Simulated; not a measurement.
**Run report: SiNH$_{6}$F, geometry relaxation**

The run: geometry relaxation of SiNH$_{6}$F, SMILES F.[SiH3]N. Method and program: RKS PBE-D4/def2-SVP.

Figures and captions count atoms from 1; the log counts them from 0 in places.

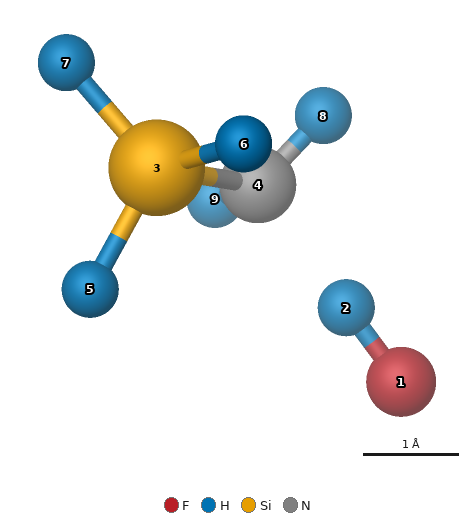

Figure 1. The starting structure (ball-and-stick view, seen at a tilt; atoms are numbered from 1 in the order of the input). Bond lengths as drawn: F–H 0.97 Å, H–N 1.01 Å, H–Si 1.46 to 1.47 Å and N–Si 1.75 Å.

Input
```yaml
crystal:
  periodic: [false, false, false]
  atoms:
    - {symbol: F, position_ang: [-0.930100, 0.624300, -2.377100]}
    - {symbol: H, position_ang: [-0.711800, 0.553400, -1.432500]}
    - {symbol: Si, position_ang: [0.737400, -0.654500, 0.641000]}
    - {symbol: N, position_ang: [-0.487100, 0.500600, 0.146400]}
    - {symbol: H, position_ang: [0.308800, -1.904800, 0.021800]}
    - {symbol: H, position_ang: [1.972500, -0.101300, 0.098200]}
    - {symbol: H, position_ang: [0.824000, -0.798200, 2.099000]}
    - {symbol: H, position_ang: [-0.283300, 1.470100, 0.346300]}
    - {symbol: H, position_ang: [-1.430300, 0.310300, 0.457000]}
basis:
  gaussian: {orbitals: def2-SVP}
hamiltonian: {xc: pbe, dispersion: d4}
relax: {f_tol: 0.03, max_steps: 250}
```

Launch command:
```bash
dft run in.yaml --threads 4 --pin off --events-out ev --progress --plain --max-ram 9574MiB
```

What the program printed
```
Functional definition: PBE
  name "PBE"
  cite "Perdew, Burke & Ernzerhof, Phys. Rev. Lett. 77, 3865 (1996) doi:10.1103/PhysRevLett.77.3865"
  parent pbe
  parameter kappa = 0.804
  parameter beta = 0.06672455060314922
  exchange = pbe_x(kappa = kappa, mu = beta*pi^2/3)
  correlation = pbe_c(beta = beta)
864 factors; their error is unknown
mean field evaluation 1: about -12160.7474 eV, gradient 6.3e1 eV
mean field evaluation 2: about -12143.7443 eV, gradient 1.0e2 eV
mean field evaluation 4: about -12167.9640 eV, gradient 7.8e0 eV
mean field evaluation 8: about -12168.0584 eV, gradient 4.1e-2 eV
mean field evaluation 16: about -12168.0024 eV, gradient 5.9e-5 eV
mean field -12168.00239090 eV, -447.1658400974 hartree, gradient 5.9e-5 eV, S^2 0.000000; 0 other end points of the search recorded, 0 dependent functions left out
the calculation of the forces begins
reference -12168.00242111 eV, -447.1658412076 hartree; 18, 18 occupied and 58, 58 virtual orbitals, 864 factors
relax step   1: F+E_penalty+E_count = -12168.11742000 eV  Δ(F+E_penalty+E_count) = +0.000e0 eV  max|allowed force component| = 7.627e-1 eV/Å  Δτ_max = 0.0000 Å  (24 SCF iters, accepted)
these checks for a lower state are left out or cut short: starts, cluster_reference, orbital_swaps, neighbouring_geometries, increment
864 factors; their error is unknown
mean field -12168.10321827 eV, -447.1695454347 hartree, gradient 1.7e-5 eV, S^2 0.000000; 0 other end points of the search recorded, 0 dependent functions left out
the calculation of the forces begins
reference -12168.10324873 eV, -447.1695465544 hartree; 18, 18 occupied and 58, 58 virtual orbitals, 864 factors
relax step   2: F+E_penalty+E_count = -12168.21774913 eV  Δ(F+E_penalty+E_count) = -1.003e-1 eV  max|allowed force component| = 4.294e-1 eV/Å  Δτ_max = 0.0811 Å  (27 SCF iters, accepted)
these checks for a lower state are left out or cut short: starts, cluster_reference, orbital_swaps, neighbouring_geometries, increment
864 factors; their error is unknown
mean field -12168.12426957 eV, -447.1703190559 hartree, gradient 2.4e-5 eV, S^2 0.000000; 0 other end points of the search recorded, 0 dependent functions left out
the calculation of the forces begins
reference -12168.12430049 eV, -447.1703201923 hartree; 18, 18 occupied and 58, 58 virtual orbitals, 864 factors
relax step   3: F+E_penalty+E_count = -12168.23943933 eV  Δ(F+E_penalty+E_count) = -2.169e-2 eV  max|allowed force component| = 6.383e-1 eV/Å  Δτ_max = 0.1470 Å  (26 SCF iters, accepted)
these checks for a lower state are left out or cut short: starts, cluster_reference, orbital_swaps, neighbouring_geometries, increment
864 factors; their error is unknown
mean field evaluation 32: about -12168.1936 eV, gradient 1.7e-1 eV
mean field -12168.13731765 eV, -447.1707985638 hartree, gradient 1.1e-5 eV, S^2 0.000000; 0 other end points of the search recorded, 0 dependent functions left out
the calculation of the forces begins
reference -12168.13734897 eV, -447.1707997150 hartree; 18, 18 occupied and 58, 58 virtual orbitals, 864 factors
relax step   4: F+E_penalty+E_count = -12168.25408935 eV  Δ(F+E_penalty+E_count) = -1.465e-2 eV  max|allowed force component| = 1.002e0 eV/Å  Δτ_max = 0.1949 Å  (26 SCF iters, accepted)
these checks for a lower state are left out or cut short: starts, cluster_reference, orbital_swaps, neighbouring_geometries, increment
864 factors; their error is unknown
mean field -12168.15649591 eV, -447.1715033521 hartree, gradient 1.3e-5 eV, S^2 0.000000; 0 other end points of the search recorded, 0 dependent functions left out
the calculation of the forces begins
reference -12168.15652710 eV, -447.1715044981 hartree; 18, 18 occupied and 58, 58 virtual orbitals, 864 factors
relax step   5: F+E_penalty+E_count = -12168.27516951 eV  Δ(F+E_penalty+E_count) = -2.108e-2 eV  max|allowed force component| = 7.794e-1 eV/Å  Δτ_max = 0.1993 Å  (26 SCF iters, accepted)
these checks for a lower state are left out or cut short: starts, cluster_reference, orbital_swaps, neighbouring_geometries, increment
864 factors; their error is unknown
mean field -12168.16960969 eV, -447.1719852745 hartree, gradient 1.7e-5 eV, S^2 0.000000; 0 other end points of the search recorded, 0 dependent functions left out
the calculation of the forces begins
reference -12168.16964069 eV, -447.1719864137 hartree; 18, 18 occupied and 58, 58 virtual orbitals, 864 factors
relax step   6: F+E_penalty+E_count = -12168.28921850 eV  Δ(F+E_penalty+E_count) = -1.405e-2 eV  max|allowed force component| = 1.286e-1 eV/Å  Δτ_max = 0.0654 Å  (26 SCF iters, accepted)
these checks for a lower state are left out or cut short: starts, cluster_reference, orbital_swaps, neighbouring_geometries, increment
864 factors; their error is unknown
mean field -12168.17206753 eV, -447.1720755983 hartree, gradient 1.6e-5 eV, S^2 0.000000; 0 other end points of the search recorded, 0 dependent functions left out
the calculation of the forces begins
reference -12168.17209860 eV, -447.1720767403 hartree; 18, 18 occupied and 58, 58 virtual orbitals, 864 factors
relax step   7: F+E_penalty+E_count = -12168.29222900 eV  Δ(F+E_penalty+E_count) = -3.011e-3 eV  max|allowed force component| = 4.871e-2 eV/Å  Δτ_max = 0.0579 Å  (26 SCF iters, accepted)
these checks for a lower state are left out or cut short: starts, cluster_reference, orbital_swaps, neighbouring_geometries, increment
864 factors; their error is unknown
mean field evaluation 64: about -12168.1729 eV, gradient 1.6e-5 eV
mean field -12168.17291003 eV, -447.1721065598 hartree, gradient 1.6e-5 eV, S^2 0.000000; 0 other end points of the search recorded, 0 dependent functions left out
the calculation of the forces begins
reference -12168.17294108 eV, -447.1721077009 hartree; 18, 18 occupied and 58, 58 virtual orbitals, 864 factors
relax step   8: F+E_penalty+E_count = -12168.29298202 eV  Δ(F+E_penalty+E_count) = -7.530e-4 eV  max|allowed force component| = 3.006e-2 eV/Å  Δτ_max = 0.0094 Å  (28 SCF iters, accepted)
these checks for a lower state are left out or cut short: starts, cluster_reference, orbital_swaps, neighbouring_geometries, increment
864 factors; their error is unknown
mean field -12168.17298719 eV, -447.1721093954 hartree, gradient 8.3e-6 eV, S^2 0.000000; 0 other end points of the search recorded, 0 dependent functions left out
the calculation of the forces begins
reference -12168.17301824 eV, -447.1721105366 hartree; 18, 18 occupied and 58, 58 virtual orbitals, 864 factors
relax step   9: F+E_penalty+E_count = -12168.29305070 eV  Δ(F+E_penalty+E_count) = -6.868e-5 eV  max|allowed force component| = 1.412e-2 eV/Å  Δτ_max = 0.0030 Å  (21 SCF iters, accepted)
```

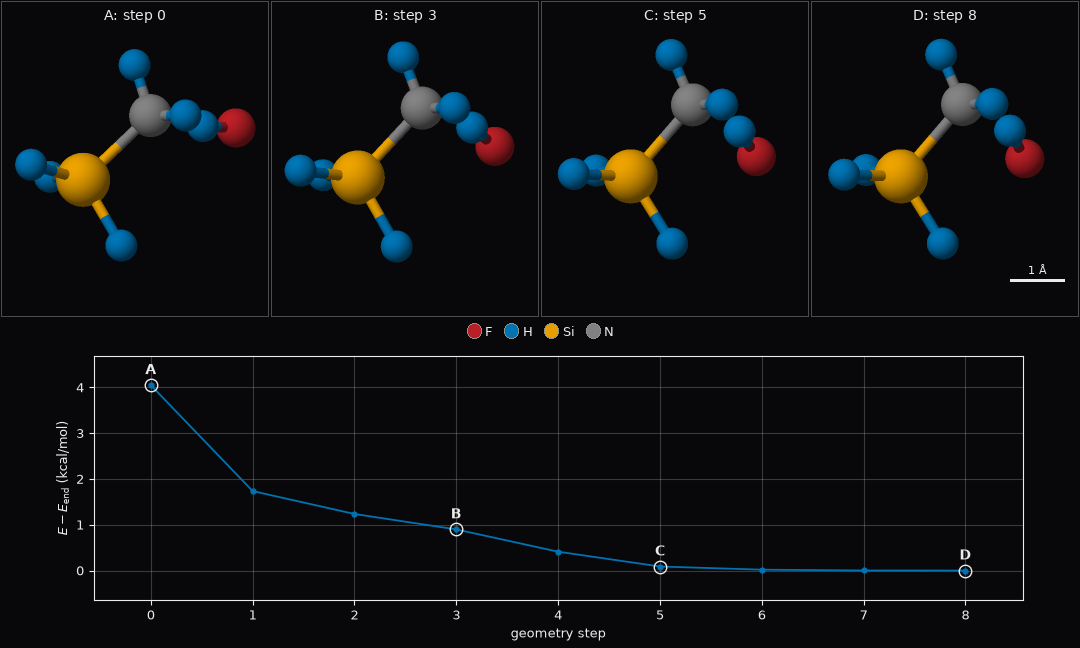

Figure 2. Frames of the relaxation (ball-and-stick view, seen at a tilt) above the curves, on which the letters mark them (the first geometry is step 0 here and step 1 in the log).

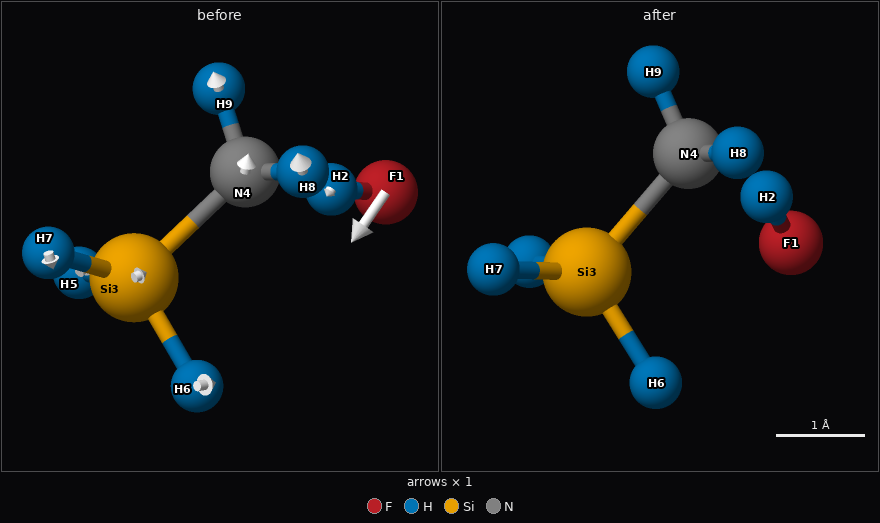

Figure 3. Before (left) and after (right) the relaxation, at one scale (ball-and-stick view, seen at a tilt). The white arrows give the displacements, at true length. The atom that moves furthest after the best rigid fit is F1 (0.70 Å). Largest moves by element: F 0.70 Å, H 0.32 Å, N 0.25 Å, Si 0.19 Å. Among the contacts that change: Si3–H7 1.468 → 1.509 Å, Si3–H5 1.460 → 1.496 Å, Si3–N4 1.755 → 1.787 Å, N4–H8 1.011 → 1.027 Å. Among the angles that change: N4–Si3–H5 103.9° → 107.0°, H5–Si3–H7 110.8° → 108.7°. Over 8 geometry steps the energy falls by 4.05 kcal/mol. Largest force component: 0.76 eV/Å at the start, 0.014 eV/Å at the end. (Atoms are counted from 1 in the order of the input.)

```
864 factors; their error is unknown
mean field -12168.17298719 eV, -447.1721093954 hartree, gradient 8.1e-6 eV, S^2 0.000000; 1 other end points of the search recorded, 0 dependent functions left out
the calculation of the forces begins
reference -12168.17301824 eV, -447.1721105366 hartree; 18, 18 occupied and 58, 58 virtual orbitals, 864 factors
Total energy: -12168.29308176 eV, -447.1765227892 hartree
Atom 0 at    -0.364449     0.226119    -2.285833 Å, force     0.002507    -0.002033    -0.001927 eV/Å
Atom 1 at    -0.621360     0.518668    -1.398014 Å, force    -0.003800     0.004329     0.003487 eV/Å
Atom 2 at     0.639735    -0.584679     0.494904 Å, force     0.008968    -0.007478     0.004350 eV/Å
Atom 3 at    -0.648917     0.633998     0.277719 Å, force    -0.001788     0.002709    -0.014121 eV/Å
Atom 4 at     0.140646    -1.860202    -0.107156 Å, force    -0.000507     0.000366     0.000273 eV/Å
Atom 5 at     1.858010    -0.057808    -0.195743 Å, force    -0.001153    -0.000684    -0.000094 eV/Å
Atom 6 at     0.976033    -0.833703     1.945141 Å, force    -0.000270     0.000148    -0.000537 eV/Å
Atom 7 at    -0.414986     1.579901     0.602884 Å, force    -0.007012    -0.002409     0.004063 eV/Å
Atom 8 at    -1.564612     0.377607     0.666198 Å, force     0.003055     0.005053     0.004505 eV/Å
Dipole moment:    -0.162338     0.194164     0.741276 e Å
```

Trajectory as extended XYZ (Å, eV, eV/Å), 9 frames, from step=1 to step=9
```
9
Properties=species:S:1:pos:R:3:forces:R:3 step=1 energy=-12168.11742
F    -0.9301    0.6243   -2.3771    0.0489  -0.0355  -0.0866
H    -0.7118    0.5534   -1.4325   -0.0681   0.0082  -0.2201
Si    0.7374   -0.6545    0.6410   -0.3604   0.2553  -0.1458
N    -0.4871    0.5006    0.1464    0.0207   0.0072  -0.1449
H     0.3088   -1.9048    0.0218   -0.0169  -0.7552  -0.2422
H     1.9725   -0.1013    0.0982    0.7627   0.1122  -0.2482
H     0.8240   -0.7982    2.0990    0.1559  -0.1639   0.7179
H    -0.2833    1.4701    0.3463    0.1337   0.7055   0.1690
H    -1.4303    0.3103    0.4570   -0.6764  -0.1337   0.2010
9
Properties=species:S:1:pos:R:3:forces:R:3 step=2 energy=-12168.21775
F    -0.8762    0.5769   -2.4149    0.1068  -0.0560   0.3013
H    -0.7228    0.5619   -1.4504   -0.0839   0.0340  -0.4294
Si    0.7167   -0.6390    0.6220    0.0009  -0.0133   0.0184
N    -0.5234    0.5414    0.1737   -0.0571   0.0498  -0.0369
H     0.3340   -1.9431    0.0146   -0.0525  -0.1442  -0.0900
H     2.0036   -0.1318    0.0740    0.1554   0.0602  -0.0996
H     0.8612   -0.8249    2.1008    0.0293  -0.0261   0.1880
H    -0.3160    1.5185    0.3951    0.0481   0.1429   0.0705
H    -1.4770    0.3401    0.4852   -0.1470  -0.0473   0.0777
9
Properties=species:S:1:pos:R:3:forces:R:3 step=3 energy=-12168.23944
F    -0.7658    0.4809   -2.4299    0.1021  -0.0053   0.6383
H    -0.7097    0.5570   -1.4525   -0.0573  -0.0206  -0.6076
Si    0.7000   -0.6260    0.5969    0.0846  -0.0737   0.0363
N    -0.5556    0.5724    0.2110   -0.1032   0.0983  -0.0411
H     0.3038   -1.9332   -0.0274   -0.0284   0.0812   0.0161
H     1.9892   -0.1207    0.0141   -0.0867   0.0093   0.0076
H     0.8842   -0.8360    2.0837    0.0101   0.0011  -0.0734
H    -0.3402    1.5465    0.4616    0.0045  -0.0831   0.0145
H    -1.5057    0.3591    0.5426    0.0743  -0.0072   0.0094
9
Properties=species:S:1:pos:R:3:forces:R:3 step=4 energy=-12168.25409
F    -0.6146    0.3606   -2.4046   -0.0051   0.1280   1.0016
H    -0.6851    0.5406   -1.4316    0.0540  -0.1455  -0.8789
Si    0.6764   -0.6087    0.5595    0.1060  -0.0837   0.0240
N    -0.5928    0.6050    0.2448   -0.0959   0.0836  -0.0393
H     0.2500   -1.9048   -0.0755   -0.0114   0.1437   0.0457
H     1.9496   -0.0917   -0.0565   -0.1521  -0.0137   0.0376
H     0.9161   -0.8516    2.0386   -0.0193   0.0268  -0.1492
H    -0.3669    1.5710    0.5237   -0.0115  -0.1471  -0.0185
H    -1.5327    0.3796    0.6017    0.1353   0.0080  -0.0231
9
Properties=species:S:1:pos:R:3:forces:R:3 step=5 energy=-12168.27517
F    -0.4438    0.2731   -2.3506    0.1881  -0.2228  -0.7124
H    -0.6259    0.5348   -1.4594   -0.1855   0.2031   0.7794
Si    0.6458   -0.5876    0.5366    0.0610  -0.0794  -0.1914
N    -0.6337    0.6205    0.2669    0.1132  -0.0120   0.0120
H     0.1553   -1.8608   -0.0782    0.0168  -0.0359   0.0236
H     1.8615   -0.0607   -0.1605    0.0333  -0.0198   0.0291
H     0.9781   -0.8384    1.9867   -0.0197   0.0240   0.0124
H    -0.3914    1.5579    0.6045   -0.0641   0.1124   0.0166
H    -1.5459    0.3610    0.6541   -0.1432   0.0304   0.0307
9
Properties=species:S:1:pos:R:3:forces:R:3 step=6 energy=-12168.28922
F    -0.4095    0.2405   -2.3108    0.0854  -0.0797  -0.1005
H    -0.6093    0.5030   -1.4046   -0.1286   0.1243   0.1202
Si    0.6413   -0.5845    0.5013    0.0601  -0.0445   0.0495
N    -0.6423    0.6338    0.2772    0.0290  -0.0039  -0.0294
H     0.1525   -1.8614   -0.1093    0.0032   0.0230  -0.0017
H     1.8681   -0.0529   -0.1748   -0.0302  -0.0138  -0.0003
H     0.9634   -0.8369    1.9548    0.0081  -0.0075  -0.0127
H    -0.4039    1.5785    0.6039   -0.0267  -0.0110  -0.0163
H    -1.5601    0.3798    0.6623   -0.0003   0.0130  -0.0088
9
Properties=species:S:1:pos:R:3:forces:R:3 step=7 energy=-12168.29223
F    -0.3660    0.2186   -2.2795   -0.0261   0.0299   0.0205
H    -0.6294    0.5244   -1.3966    0.0473  -0.0487  -0.0285
Si    0.6401   -0.5841    0.4985    0.0384  -0.0384  -0.0475
N    -0.6459    0.6336    0.2786   -0.0237   0.0237  -0.0322
H     0.1433   -1.8561   -0.1134   -0.0006  -0.0040   0.0179
H     1.8576   -0.0556   -0.1931    0.0041  -0.0004   0.0159
H     0.9748   -0.8386    1.9481   -0.0032   0.0042  -0.0014
H    -0.4106    1.5809    0.5973   -0.0275   0.0076   0.0274
H    -1.5638    0.3767    0.6602   -0.0086   0.0261   0.0278
9
Properties=species:S:1:pos:R:3:forces:R:3 step=8 energy=-12168.29298
F    -0.3657    0.2248   -2.2859   -0.0006   0.0015   0.0055
H    -0.6222    0.5186   -1.3983    0.0010   0.0005  -0.0021
Si    0.6395   -0.5841    0.4948    0.0230  -0.0216   0.0076
N    -0.6483    0.6342    0.2784   -0.0029   0.0019  -0.0301
H     0.1403   -1.8597   -0.1070    0.0011   0.0018  -0.0042
H     1.8585   -0.0557   -0.1937   -0.0034  -0.0034  -0.0029
H     0.9760   -0.8357    1.9444   -0.0009   0.0028   0.0039
H    -0.4136    1.5800    0.6023   -0.0117   0.0075   0.0103
H    -1.5644    0.3776    0.6650   -0.0055   0.0090   0.0119
9
Properties=species:S:1:pos:R:3:forces:R:3 step=9 energy=-12168.29305
F    -0.3644    0.2261   -2.2858    0.0025  -0.0020  -0.0019
H    -0.6214    0.5187   -1.3980   -0.0038   0.0043   0.0035
Si    0.6397   -0.5847    0.4949    0.0090  -0.0075   0.0043
N    -0.6489    0.6340    0.2777   -0.0018   0.0027  -0.0141
H     0.1406   -1.8602   -0.1072   -0.0005   0.0004   0.0003
H     1.8580   -0.0578   -0.1957   -0.0012  -0.0007  -0.0001
H     0.9760   -0.8337    1.9451   -0.0003   0.0001  -0.0005
H    -0.4150    1.5799    0.6029   -0.0070  -0.0024   0.0041
H    -1.5646    0.3776    0.6662    0.0031   0.0051   0.0045
```

Results in brief

```csv
quantity,value
outcome,converged
total energy,−12168.2931 eV
mean-field energy,−12168.1730 eV
dispersion energy,−0.1201 eV
SCF solution under orbital rotations,stable
largest force (length of the vector) at the end,0.014 eV/Å
dipole moment,3.76 D
hardware,"4 threads of Intel Xeon @ 2.50GHz, 31 GiB of memory available, shared host"
wall time,6 s (CPU time 19 s)
peak memory,0.15 GiB
```
